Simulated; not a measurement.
# Si_C (−1) in a 128-atom cell of C (Fd-3m), part 2 of 2

One charge state (−1) of a substitutional impurity in C (Fd-3m), run in a cell of 128 host atoms with 1 C taken out and 1 Si put in.

Plane-wave PAW DFT, PBEsol; relaxation and single points of a defect supercell at fixed charge in a uniform background.

So far: The structure; Relaxing the atoms, PBEsol.

## (3) Single point on the relaxed structure

Level of this step: plane-wave PAW DFT, PBEsol; single point of a charged defect supercell on the structure relaxed with PBEsol; PAW set soft_1.

The relaxed structure is kept and the sampling changed to a 2×2×2 shifted mesh. This run also reports how far each state near the gap is spread, and the spin density at the nuclei.

The sampling is now a 2×2×2 shifted mesh.

The input, qm1_M1.point/input.yaml:

```yaml
crystal:
  checkpoint: "../qm1_M1.relax.run"
  host: checkpoint
total_charge: -1
basis:
  ecutwfc: 420
  xc_grid: 2
hamiltonian:
  xc: pbesol
  pseudopotentials: { kind: paw, paw: { folder: soft_1 }, xc_functional: pbe }
kpoints:
  mp_grid: { grid: [2, 2, 2], shift: [0.5, 0.5, 0.5] }
magnetization:
  spin_polarized: true
  initial_magnetization: 1
  spin_locking: { lock_magnetization: hard }
scf:
  occupations: { method: fermi_dirac, width: 0.01 }
  max_iter: 60
output:
  forces: true
  eigenvalues: true
  charged_corrections:
    epsilon: 5.87
    static_epsilon: 5.87
    defect_position: [0.5, 0.5, 0.5]
  eigenstates: { localisation: true }
  populations: true
  efg: {}
  band_densities: [{ bands: [v1, v1] }, { bands: [c1, c1] }]
  write_density: true
  write_potential: true
  volumetric_format: npy
checkpoint:
  read: "../qm1_M1.relax.run"
  write: "../qm1_M1.point.run"
  compress: false
  write_wavefunctions: false
  write_every: 100000
```

Launch:

```
dft run input.yaml --threads 4 --pin off --max-ram 7536MiB --backend cpu --events-out ev --progress --plain --runs-dir out
```

Numbers of over 12 decimals in the logs are rounded to 6 here.

What it wrote:

```text
[...]
crystal.checkpoint: the structure is that of <dir>, a `relax` run, at its step 11: its result, under pbesol at a charge of -1 e; 128 atoms read, 0 with a starting moment; crystal.structure_sha256 for this input is
[...]
Crystal: 128 atoms, lattice volume = 718.100 Å³
Basis set: ecut = 420 eV, 14163 PW (Γ), exchange–correlation on 144×144×144 points (8 copies of the dense FFT grid, shifted against one another)
Bands: 385, of which v1, the nominal top of the filled ones, is band 257 counted from 1 (256 counted from 0)
Symmetry: 1 space group operations
[...]
k-points: 4 of 8 (time reversal used)
[...]
Starting moments: Σ|m| = 1 μB on 128 of 128 sites; this step starts from the density that it was given
[...]
iter 1 solved again at ethr=8.28e-6 eV; its pass at ethr=3.10e-3 eV (dr2=4.25e-2 eV) is discarded
[...]
SCF iter   8: F=-31926.071419 eV  HF=-31926.071419 eV  |F-HF|=7.28e-12  |Δ(HF+E_count)|=  2.47e-10  Δρ=7.95e-8 (↑7.49e-8 ↓7.95e-8)  dr2=1.19e-10  dr2_m=3.76e-12  M=1.000 μB ∫|m|=1.000 μB  ethr=1.00e-12  ⟨swp⟩=4.8  Hψ=12960  notcnv=0
SCF 1 converged in 8 iterations: F = -31926.071419 eV  dr2 = 1.19e-10
[...]
SCF converged after 8 iterations
Stability checked in part: among states of this total moment the steps that led to this state did not find it unstable. No probe was made; neither looks for a lower state of another moment (fixed_total_moment; see scf.lower_state_search)
an eigenvalue changed by more than its tolerance at an iteration that met the thresholds in force, so the SCF went on 1 time: the last check was not made
the last check of whether an eigenvalue changes by more than its tolerance under the output density was not made (no_room)
Magnetization: 1.0000 μB (257.0000 up, 256.0000 down)
Absolute magnetization: 1.0002 μB (∫|ρ↑−ρ↓|, with the PAW one-centre terms)
[...]
Per-site moments (μB) at R_I (Å): [(0.00220627, 0.634311), (0.0024775, 0.634000), (0.00251943, 0.633489), [... 125 left out ...]
Free energy (F): -31926.071419 eV
[...]
Internal energy: -31926.066590 eV  (E = F + TS)
E sigma→0 (E₀):  -31926.069005 eV
Entropy (-TS):   -0.004829 eV (-0.038 meV/atom)
Fermi energy:    17.930184 (↑ 17.953033, ↓ 15.706988) eV
[...]
--- Forces (eV/Å), atoms counted from 1 ---
  atom   1  C     -0.05264595     0.08505338    -0.04704982
  atom   2  C     -0.01599438    -0.00070774    -0.01439464
  [... 51 atoms left out ...]
  atom  54  C      0.01267324    -0.07221685     0.01119084
  atom  55  C      0.18638463     0.03949556     0.06768719
  [... 22 atoms left out ...]
  atom  78  C     -0.05375783    -0.05456116    -0.04976138
  [... 5 atoms left out ...]
  atom  84  C      0.02257957    -0.07304600     0.01306129
  atom  85  Si    -0.06196045     0.18496438    -0.05722838
  atom  86  C     -0.03948938    -0.03427631    -0.03887622
  atom  87  C     -0.00331906    -0.00500704    -0.01962963
  [... 5 atoms left out ...]
  atom  93  C      0.13024417     0.03876513     0.11298113
  [... 21 atoms left out ...]
  atom 115  C      0.08469151     0.05964753     0.18765867
  [... 1 atom left out ...]
  atom 117  C     -0.02332491    -0.02362353     0.00576500
  [... 11 atoms left out ...]
  max |Σ_I F_I| component: 1.80e-6 eV/Å
--- PAW observables at the nuclei: V_zz in 10²¹ V/m², potentials from the cell's mean, atoms counted from 1 ---
  [... 106 lines on atoms farther from the defect left out ...]
  atom  54  C  V_zz =    -3.358965   η = 0.0099   by run symmetry: allowed
            electrostatic potential = -420.743641 V   contact ρ = 859.881599 e/Å³   contact ρ_s (e/Å³): all electrons +0.093717, valence +0.091636
  atom  55  C  V_zz =    -0.325601   η = 0.2824   by run symmetry: allowed
[...]
atom  78  C  V_zz =    -3.370076   η = 0.0104   by run symmetry: allowed
[...]
atom  84  C  V_zz =    -3.359511   η = 0.0122   by run symmetry: allowed
[...]
atom  85  Si V_zz =    +0.159889   η = 0.7082   by run symmetry: allowed
[...]
atom  86  C  V_zz =    -3.363210   η = 0.0008   by run symmetry: allowed
[...]
atom  87  C  V_zz =    -0.322369   η = 0.2463   by run symmetry: allowed
[...]
atom  93  C  V_zz =    -0.315383   η = 0.2717   by run symmetry: allowed
[...]
atom 115  C  V_zz =    -0.330279   η = 0.2953   by run symmetry: allowed
[...]
atom 117  C  V_zz =    -0.323349   η = 0.2430   by run symmetry: allowed
[...]
--- Charged-cell corrections in eV (Makov–Payne, q = -1.000 e, ε = 5.870) ---
[...]
E_corr1          = +0.395605  (monopole, q²α_M/2εL)
[...]
--- Band table (eV; the first three rows and the last of 8) ---
[...]
[... further k-points left out ...]
--- Löwdin populations: 128 sites ---
  site symbol       q [e]    m [muB]
     0      C      3.9939     0.0059
     1      C      3.9945     0.0060
  [... 51 atoms left out ...]
    53      C      4.2721     0.0058
    54      C      3.9900     0.0083
  [... 22 atoms left out ...]
    77      C      4.2719     0.0059
  [... 5 atoms left out ...]
    83      C      4.2721     0.0058
    84     Si      2.8765     0.0299
    85      C      4.2714     0.0055
    86      C      3.9895     0.0074
  [... 5 atoms left out ...]
    92      C      3.9903     0.0076
  [... 21 atoms left out ...]
   114      C      3.9899     0.0083
  [... 1 atom left out ...]
   116      C      3.9895     0.0074
  [... 11 atoms left out ...]
  spilling = 0.003465 (of n_electrons = 513.000000)
--- Band densities, each state counted as filled ---
  window                                       electrons  max residual (eV)  cut levels
  bands: [v1, v1]                    1.000000 + 1.000000             1.1e-4           0
  bands: [c1, c1]                    1.000000 + 1.000000             7.1e-5           0
```

Elapsed: 5.3 min, on 4 threads of Arm Neoverse V1, shared host; peak memory 5.5 GiB; 21 min of CPU time.

Under PBEsol at a 2×2×2 shifted mesh the largest force component on this structure is 0.34 eV/Å, so it isn't at rest in these settings.

From eigenstates.tsv, first k-point; energies on the run's zero. The participation number counts the atoms that a state is spread over, of 128; bands count from 0.

| spin | band | energy (eV) | occupation | participation | largest share on | share |
| --- | --- | --- | --- | --- | --- | --- |
| down | 250 | 12.394 | 1.00 | 57.6 | C86 | 0.09 |
| down | 251 | 12.594 | 1.00 | 56.0 | C54 | 0.07 |
| down | 252 | 12.597 | 1.00 | 54.6 | C78 | 0.09 |
| down | 253 | 13.035 | 1.00 | 81.2 | C86 | 0.06 |
| down | 254 | 13.508 | 1.00 | 101.6 | C54 | 0.03 |
| down | 255 | 13.511 | 1.00 | 101.2 | C78 | 0.04 |
| down | 256 | 18.068 | 0.00 | 114.4 | Si85 | 0.02 |
| down | 257 | 18.131 | 0.00 | 114.8 | Si85 | 0.02 |
| down | 258 | 18.153 | 0.00 | 122.4 | C93 | 0.01 |
| down | 259 | 18.157 | 0.00 | 122.4 | Si85 | 0.02 |
| down | 260 | 18.161 | 0.00 | 122.8 | Si85 | 0.01 |
| up | 250 | 12.383 | 1.00 | 57.6 | C86 | 0.09 |
| up | 251 | 12.583 | 1.00 | 56.2 | C54 | 0.07 |
| up | 252 | 12.586 | 1.00 | 54.9 | C78 | 0.09 |
| up | 253 | 13.024 | 1.00 | 81.5 | C86 | 0.06 |
| up | 254 | 13.498 | 1.00 | 101.9 | C54 | 0.03 |
| up | 255 | 13.501 | 1.00 | 101.5 | C78 | 0.04 |
| up | 256 | 18.043 | 0.00 | 113.9 | Si85 | 0.02 |
| up | 257 | 18.105 | 0.00 | 114.4 | Si85 | 0.02 |
| up | 258 | 18.134 | 0.00 | 118.2 | Si85 | 0.02 |
| up | 259 | 18.136 | 0.00 | 122.9 | C93 | 0.01 |
| up | 260 | 18.143 | 0.00 | 122.3 | C87 | 0.01 |

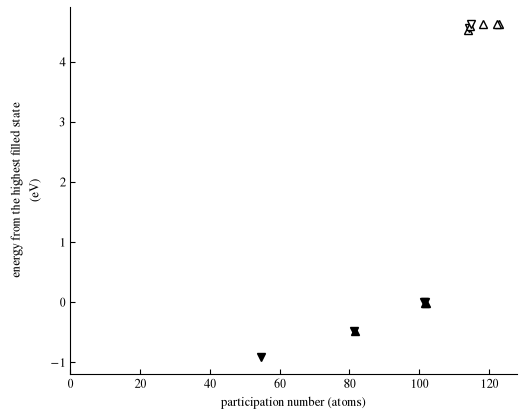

States next to the filling edge at the first k-point: energy against spread. Filled marks are occupied, open marks empty; triangles up and down are the spins.

Löwdin populations of the atoms near the centre, and their excess over far atoms of the same element, which can also hold differences between inequivalent host sites (the log counts sites from 0):

| atom | distance from the centre (Å) | electrons | excess |
| --- | --- | --- | --- |
| Si85 | 0.01 | 2.876 | - |
| C78 | 1.72 | 4.272 | 0.277 |
| C86 | 1.72 | 4.271 | 0.277 |
| C54 | 1.73 | 4.272 | 0.278 |
| C84 | 1.73 | 4.272 | 0.278 |
| C93 | 2.55 | 3.990 | -0.004 |
| C87 | 2.55 | 3.989 | -0.005 |
| C55 | 2.55 | 3.990 | -0.004 |

The atoms' spheres hold 0.36 of the 1 μB, none over 0.01 μB.

Contact couplings A = (2/3) μ0 ge μB gN μN ρs / (2S h), for each element's most abundant magnetic isotope:

| atom | isotope | distance from the centre (Å) | contact spin density (e/Å³) | A (MHz) |
| --- | --- | --- | --- | --- |
| C43 | 13C | 6.15 | 0.124 | 20.7 |
| C52 | 13C | 2.95 | 0.118 | 19.6 |
| C46 | 13C | 2.95 | 0.113 | 18.8 |
| C76 | 13C | 2.95 | 0.112 | 18.7 |
| C29 | 13C | 4.36 | 0.109 | 18.2 |
| C89 | 13C | 4.36 | 0.109 | 18.1 |
| C103 | 13C | 4.36 | 0.109 | 18.1 |
| C119 | 13C | 4.36 | 0.105 | 17.5 |
| C116 | 13C | 2.95 | 0.104 | 17.4 |
| C56 | 13C | 2.95 | 0.104 | 17.4 |

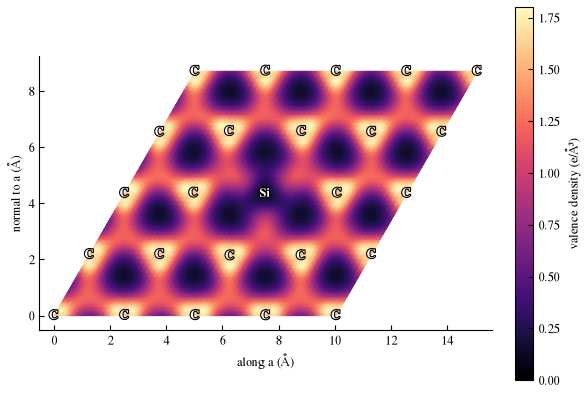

Valence density in the ac plane at fractional y = 0.500, through the centre, with atoms of C and Si within 0.45 Å of it. It is the smooth field of the valence electrons, not physical close to the nuclei.

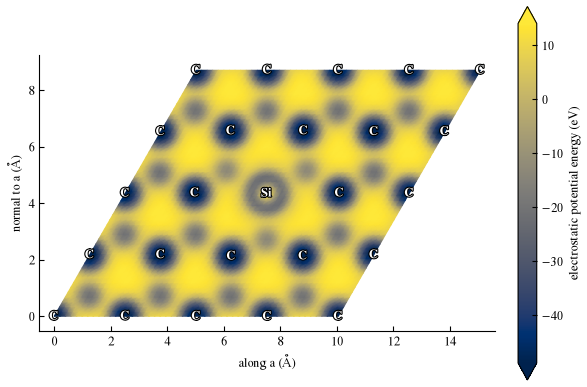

Electrostatic potential energy in the ac plane at fractional y = 0.500, through the centre, with atoms of C and Si within 0.45 Å of it. With pseudopotentials it is smooth inside the atoms' cores, unlike the true potential.

From the caveats of place-levels on the PBEsol run of this state at a 2×2×2 shifted mesh, each cut to its opening words:

- charge −1 (1 μB): it parts from the run at its places by a charge that spreads by about 3.2 Å along one vector (1.4 Å or more is wide), by its potential at epsilon 5.87, taken [...]
- charge −1 (1 μB): a band-filling correction moves a carrier to the host's band edge, which changes its energy by -0.513 eV
- charge −1 (1 μB): its moments are held at its close (magnetization.spin_locking), by a field of 0.023 eV a Bohr magneton, and its energy and levels are of the state that this [...]

## (4) Outcome

```
charge                                                                 : −1
total moment                                                           : 1.00 μB, locked in the input
energy gained in the first finished relaxation of this state as set up : 10.90 eV, from the randomly displaced start
largest displacement from the ideal sites                              : 0.19 Å
neighbours of Si85                                                     : C 1.72, C 1.72, C 1.73, C 1.73, C 2.55, C 2.55, C 2.55, C 2.56, C 2.56, C 2.56, C 2.56, C 2.56, C 2.56, C 2.56 Å
move of Si85 off its site                                              : 0.01 Å
states at the filling edge                                             : filled in part
```

In words: At charge −1 the cell relaxes by 10.90 eV from its start (a figure that depends in part on that start) in its first finished relaxation; after the last one (PBEsol) atoms stand up to 0.19 Å from the ideal sites. place-levels (PBEsol) holds charge −1 at 1 μB, and puts (0/−1) at 4.03 eV (with band filling) above the valence top, with a gap of 4.02 eV. The energy fell by 10.903 eV from the randomly displaced start; against the sites as typed, C84 ends farthest off, by 0.19 Å. Against a neutral run at the same places, place-levels reads the difference in charge as wide (3.25 Å where it is widest against the cell, wide from 1.42 Å); the carrier so read can be that of either run. Under PBEsol at a 2×2×2 shifted mesh, some levels at the filling edge are filled in part, under a smearing of 0.01 eV. Under PBEsol at a 2×2×2 shifted mesh, the place-levels run that reads this state adds a band-filling term of -0.51 eV, which it does where it finds carriers beyond a band edge of the host. Under PBEsol the spin or a carrier reads as spread out; as far as it is, those hyperfine couplings shrink as the cell grows and aren't those of a centre alone. Limits: PBEsol makes the gap too small and tends to spread out bound carriers; force components of up to 0.34 eV/Å remain in a run at the final settings.

[Logs are printed without paths, hosts, clocks, repeated set-up lines and the standing remarks that a program may print on its own settings, such as how far it seeks lower states.]

[Hosts, paths, dates, database ids (printed as entryN), source tags and the programs' standing remarks are cut or masked in the printed files.]

[A defect's name tells the site on which it was built; relaxed atoms can leave that site.]

[For some hosts the program warned that the k-mesh of the response run may be too coarse for force constants and the static dielectric constant; such warnings are not shown here.]
